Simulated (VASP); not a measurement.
# A vacancy on the Hf site in HfB2

Wanted: what a vacancy on the Hf site costs in HfB2 and how the lattice relaxes round it. The start is a cell from a database of measured crystal structures.

Calculated with VASP 6.6.1; LDA; plane waves and PAW (Hf, B), in the first sound run; inputs show where later runs differ.

### 1. The host crystal

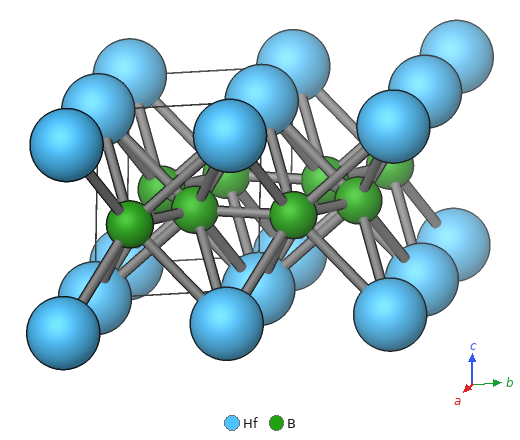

The starting structure, seen slightly off an axis (hafnium blue, boron green). 2×2×1 cells are drawn. Some periodic images of atoms are drawn too.

### 2. The host at zero pressure

The later steps need the crystal at this functional's own lattice; a raised cutoff keeps the stress reliable while the cell changes.

The input, INCAR:

```
SYSTEM = HfB2
PREC = Accurate
ENCUT = 420
EDIFF = 1E-06
NELM = 120
ISMEAR = 0
SIGMA = 0.05
LREAL = .FALSE.
ALGO = Normal
GGA = CA
NBANDS = 11
LASPH = .TRUE.
LORBIT = 11
LWAVE = .FALSE.
LCHARG = .FALSE.
KPAR = 4
IBRION = 2
NSW = 40
ISIF = 3
EDIFFG = -0.02
POTIM = 0.4
```

The input, POSCAR:

```
HfB2
1.0
    3.1400000000      0.0000000000      0.0000000000
   -1.5700000000      2.7193197679      0.0000000000
    0.0000000000      0.0000000000      3.4800000000
Hf B
1 2
Direct
    0.0000000000      0.0000000000      0.0000000000
    0.6666666667      0.3333333333      0.5000000000
    0.3333333333      0.6666666667      0.5000000000
```

The input, KPOINTS:

```
Automatic mesh
0
Gamma
7 7 6
0 0 0
```

The projector-augmented-wave data sets are Hf and B (LDA family, release 64).

Started as:

```
mpirun -np 4 vasp_std
```

Output:

```text
[banner, memory and clock lines left out]
running    4 mpi-ranks, on    1 nodes
 distrk:  each k-point on    1 cores,    4 groups
 distr:  one band on    1 cores,    1 groups

 POSCAR found type information on POSCAR HfB
 POSCAR found :  2 types and       3 ions
 LDA part: xc-table for (Slater(with rela. corr.)+CA(PZ))
 , standard interpolation
 POSCAR, INCAR and KPOINTS ok, starting setup
 FFT: planning ... GRIDC
 FFT: planning ... GRID_SOFT
 FFT: planning ... GRID
 WAVECAR not read
 entering main loop
       N       E                     dE             d eps       ncg     rms          rms(c)
DAV:   1    -0.155322372123E+01   -0.15532E+01   -0.39073E+03   704   0.660E+02
DAV:   2    -0.306653960691E+02   -0.29112E+02   -0.28160E+02   965   0.117E+02
DAV:   3    -0.314921339085E+02   -0.82674E+00   -0.82149E+00   973   0.178E+01
DAV:   4    -0.314961215237E+02   -0.39876E-02   -0.39853E-02   981   0.121E+00
DAV:   5    -0.314961289042E+02   -0.73805E-05   -0.73811E-05   948   0.466E-02    0.204E+01
DAV:   6    -0.292191934920E+02    0.22769E+01   -0.49612E+00   890   0.113E+01    0.103E+01
DAV:   7    -0.290287215189E+02    0.19047E+00   -0.85815E-01   948   0.508E+00    0.262E+00
DAV:   8    -0.290004466239E+02    0.28275E-01   -0.90898E-02   868   0.163E+00    0.614E-01
DAV:   9    -0.289975556574E+02    0.28910E-02   -0.12854E-02   858   0.597E-01    0.212E-01
DAV:  10    -0.289974125016E+02    0.14316E-03   -0.15227E-03   834   0.212E-01    0.552E-02
DAV:  11    -0.289973660129E+02    0.46489E-04   -0.95541E-05   883   0.600E-02    0.201E-02
DAV:  12    -0.289973642330E+02    0.17799E-05   -0.14287E-05   940   0.210E-02    0.722E-03
DAV:  13    -0.289973641728E+02    0.60227E-07   -0.48950E-07   434   0.445E-03
   1 F= -.28997364E+02 E0= -.28997076E+02  d E =-.289974E+02
 curvature:   0.00 expect dE= 0.000E+00 dE for cont linesearch  0.000E+00
 trial: gam= 0.00000 g(F)=  0.228E-48 g(S)=  0.120E+00 ort = 0.000E+00 (trialstep = 0.100E+01)
 search vector abs. value=  0.120E+00
 bond charge predicted
       N       E                     dE             d eps       ncg     rms          rms(c)
DAV:   1    -0.290129600128E+02   -0.15596E-01   -0.10898E+00   704   0.102E+01    0.312E+00
DAV:   2    -0.290035069115E+02    0.94531E-02   -0.15229E-02   970   0.750E-01    0.184E+00
DAV:   4    -0.289999634315E+02    0.13620E-03   -0.31529E-04   902   0.982E-02    0.201E-02
DAV:   5    -0.289999649975E+02   -0.15660E-05   -0.80231E-06   848   0.219E-02    0.768E-03
DAV:   6    -0.289999650028E+02   -0.52746E-08   -0.77257E-07   538   0.442E-03
   2 F= -.28999965E+02 E0= -.28999677E+02  d E =-.260083E-02
[...]
3 F= -.29029119E+02 E0= -.29028832E+02  d E =-.317552E-01
[...]
4 F= -.29029114E+02 E0= -.29028826E+02  d E =-.317494E-01
 curvature:  -0.24 expect dE=-0.609E-04 dE for cont linesearch -0.630E-05
 ZBRENT: accuracy reached
 trial: gam= 0.01688 g(F)=  0.361E-48 g(S)=  0.254E-03 ort =-0.178E-02 (trialstep = 0.905E+00)
 search vector abs. value=  0.228E-03
 bond charge predicted
       N       E                     dE             d eps       ncg     rms          rms(c)
DAV:   1    -0.290292553251E+02   -0.14093E-03   -0.28309E-03   766   0.375E-01    0.393E-02
DAV:   2    -0.290292341669E+02    0.21158E-04   -0.85768E-05   950   0.569E-02    0.226E-02
DAV:   3    -0.290292317034E+02    0.24635E-05   -0.68275E-06   951   0.154E-02    0.110E-02
DAV:   4    -0.290292312577E+02    0.44573E-06   -0.67486E-07   433   0.512E-03
   5 F= -.29029231E+02 E0= -.29028943E+02  d E =-.117732E-03
 trial-energy change:   -0.000118  1 .order   -0.000119   -0.000203   -0.000035
 step:   1.0977(harm=  1.0977)  dis= 0.00000  next Energy=   -29.029236 (dE=-0.123E-03)
 reached required accuracy - stopping structural energy minimisation
```

Wall time 3.2 s (4 MPI ranks of Intel Xeon 6975P-C (Granite Rapids), shared host); peak memory 0.52 GiB; 11 s of CPU time.

The logs omit lines about the potential files and the build; timing stands in the text.

Parts of OUTCAR (step 2):

```text
ion  position               nearest neighbor table
   1  0.000  0.000  0.000-   2 2.51   3 2.51   2 2.51   3 2.51   2 2.51   2 2.51   3 2.51   3 2.51
                             2 2.51   2 2.51   3 2.51   3 2.51
   2  0.667  0.333  0.500-   3 1.81   3 1.81   3 1.81   1 2.51   1 2.51   1 2.51   1 2.51   1 2.51
                             1 2.51
   3  0.333  0.667  0.500-   2 1.81   2 1.81   2 1.81   1 2.51   1 2.51   1 2.51   1 2.51   1 2.51
                             1 2.51

  LATTYP: Found a hexagonal cell.
 ALAT       =     3.1400000000
 C/A-ratio  =     1.1082802548

 Subroutine GETGRP returns: Found 24 space group operations
 (whereof 24 operations were pure point group operations)

The static configuration has the point symmetry D_6h.

 Found     32 irreducible k-points:

   k-points           NKPTS =     32   k-points in BZ     NKDIM =     32   number of bands    NBANDS=     11

   dimension x,y,z NGX =    24 NGY =   24 NGZ =   24
   dimension x,y,z NGXF=    48 NGYF=   48 NGZF=   48

   ENCUT  =  420.0 eV  30.87 Ry    5.56 a.u.   5.25  5.25  5.82*2*pi/ulx,y,z

   NELECT =      10.0000    total number of electrons

 k-points in reciprocal lattice and weights: Automatic mesh
   0.00000000  0.00000000  0.00000000       0.003
   0.14285714  0.00000000  0.00000000       0.020
   0.28571429  0.00000000  0.00000000       0.020
   0.42857143  0.00000000  0.00000000       0.020
   0.14285714  0.14285714  0.00000000       0.020
   0.28571429  0.14285714  0.00000000       0.041
   0.42857143  0.14285714  0.00000000       0.020
   0.28571429  0.28571429  0.00000000       0.020
   0.00000000  0.00000000  0.16666667       0.007
[...]
0.42857143  0.14285714  0.50000000       0.020
   0.28571429  0.28571429  0.50000000       0.020

 average (electrostatic) potential at core
       1 -32.4946       2 -29.4834       3 -29.4834

 E-fermi :   8.0914

 k-point     1 :       0.0000    0.0000    0.0000
  band No.  band energies     occupation
      1      -5.4778      2.00000
      2       5.2068      2.00000
      3       5.3161      2.00000
      4       5.3161      2.00000
      5       5.5985      2.00000
      6      12.4397      0.00000
      7      12.4397      0.00000
      8      13.1195      0.00000
      9      13.1195      0.00000
     10      13.4488      0.00000
    ...

 k-point     2 :       0.1429    0.0000    0.0000
  band No.  band energies     occupation
      1      -5.0505      2.00000
      2       4.2346      2.00000
      3       5.2056      2.00000
      4       5.2975      2.00000
      5       5.6158      2.00000
      6      11.1285      0.00000
      7      12.1204      0.00000
      8      12.1408      0.00000
      9      12.8279      0.00000
     10      14.4483      0.00000
    ...

 k-point     3 :       0.2857    0.0000    0.0000
  band No.  band energies     occupation
      1      -3.8745      2.00000
      2       2.1582      2.00000
      3       4.5307      2.00000
      4       5.1131      2.00000
      5       5.9263      2.00000
      6      10.6946      0.00000
      7      11.5551      0.00000
      8      11.7927      0.00000
      9      12.5985      0.00000
     10      14.7537      0.00000
    ...

  Total        0.0385682      0.0385682      0.0081566      0.0000000     -0.0000000     -0.0000000
  in kB        2.1562190      2.1562190      0.4560076      0.0000000     -0.0000000     -0.0000000
  external PRESSURE =       1.5894818 kB  Pullay stress =       0.0000000 kB

  energy-cutoff  :      420.00
  volume of cell :       28.66
      direct lattice vectors                 reciprocal lattice vectors
     3.104552638 -0.000000000  0.000000000     0.322107600  0.185968910  0.000000000
    -1.552276319  2.688621452  0.000000000     0.000000000  0.371937819  0.000000000
     0.000000000 -0.000000000  3.433354469    -0.000000000 -0.000000000  0.291260343

 POSITION                                       TOTAL-FORCE (eV/Angst)
 -----------------------------------------------------------------------------------
      0.00000      0.00000      0.00000         0.000000      0.000000     -0.000000
      1.55228      0.89621      1.71668         0.000000     -0.000000     -0.000000
     -0.00000      1.79241      1.71668        -0.000000      0.000000      0.000000
 -----------------------------------------------------------------------------------
    total drift:                                0.000000     -0.000000      0.000000

  FREE ENERGIE OF THE ION-ELECTRON SYSTEM (eV)
  ---------------------------------------------------
  free  energy   TOTEN  =       -29.0292312577 eV

  energy  without entropy=      -29.0286555034  energy(sigma->0) =      -29.02894338

 reached required accuracy - stopping structural energy minimisation

 total charge
# of ion       s       p       d       tot
------------------------------------------
    1        0.485   0.758   2.634   3.878
    2        0.669   1.316   0.000   1.986
    3        0.669   1.316   0.000   1.986
--------------------------------------------------
tot          1.824   3.391   2.634   7.849

[... 3 further parts left out ...]
```

CONTCAR:

```
HfB2
   1.00000000000000
     3.1045526384534576   -0.0000000000000000    0.0000000000000000
    -1.5522763192267288    2.6886214523029905    0.0000000000000000
     0.0000000000000000   -0.0000000000000000    3.4333544686618471
  Hf              B
     1     2
Direct
     0.0000000000000000    0.0000000000000000    0.0000000000000000
     0.6666666667000030    0.3333333332999970    0.5000000000000000
     0.3333333332999970    0.6666666667000030    0.5000000000000000
```

The k-mesh is coarse for a metal. The data set Hf keeps the semicore shell frozen, which is cheaper and a little less accurate. The run keeps the 24 symmetry operations of its start, so it cannot find a distortion of lower symmetry.

The steps of the relaxation:

```csv
step,energy less that of the first step (eV),largest force (eV/Å),pressure (GPa),volume (Å³)
1,0.0000,0.0000,-9.52,29.71
2,-0.0026,0.0000,10.22,27.74
3,-0.0318,0.0000,-0.05,28.68
4,-0.0317,0.0000,0.15,28.66
5,-0.0319,0.0000,0.16,28.66
```

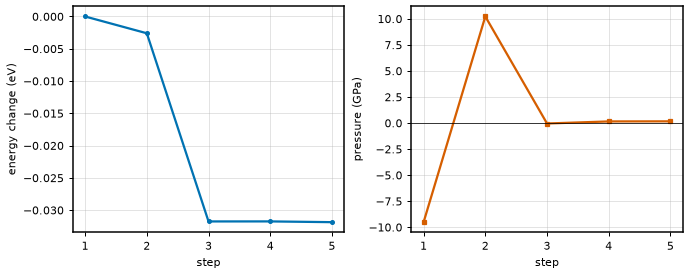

Energy and pressure along the relaxation.

```csv
"conventional cell, symmetrised",before,after,change
a (Å),3.140,3.105,-1.1 %
b (Å),3.140,3.105,-1.1 %
c (Å),3.480,3.433,-1.3 %
volume (Å³/atom),9.90,9.55,-3.6 %
```

The relaxed structure:

```cif
data_structure
_symmetry_space_group_name_H-M 'P 1'
_symmetry_Int_Tables_number 1
_cell_length_a 3.1046
_cell_length_b 3.1046
_cell_length_c 3.4334
_cell_angle_alpha 90.000
_cell_angle_beta 90.000
_cell_angle_gamma 120.000
_cell_volume 28.66
loop_
_atom_site_label
_atom_site_type_symbol
_atom_site_fract_x
_atom_site_fract_y
_atom_site_fract_z
_atom_site_occupancy
Hf1 Hf 0.00000 0.00000 0.00000 1
B2 B 0.66667 0.33333 0.50000 1
B3 B 0.33333 0.66667 0.50000 1
```

Numbers from this step:

- electronic cycles: 30
- electrons: 10
- free energy (TOTEN): -29.03 eV
- energy at zero smearing: -29.03 eV
- Fermi energy: 8.091 eV
- metallic: yes

The run ended after 5 ionic steps, 0.032 eV below its first step, once forces and stress met EDIFFG = -0.02.

[end of part 1 of 4]

[Lines on the potential files, build, host, timing and source positions are cut from VASP's logs without a mark.]

[Logs are printed without paths, hosts, clocks, repeated set-up lines and the standing remarks that a program may print on its own settings, such as how far it seeks lower states.]

[Hosts, paths, dates, database ids (printed as entryN), source tags and the programs' standing remarks are cut or masked in the printed files.]

[Runs that stopped without an error message from VASP are left out.]

[In band tables of VASP the shares of atoms and orbitals are scaled to a sum of 1 inside the atoms' spheres.]
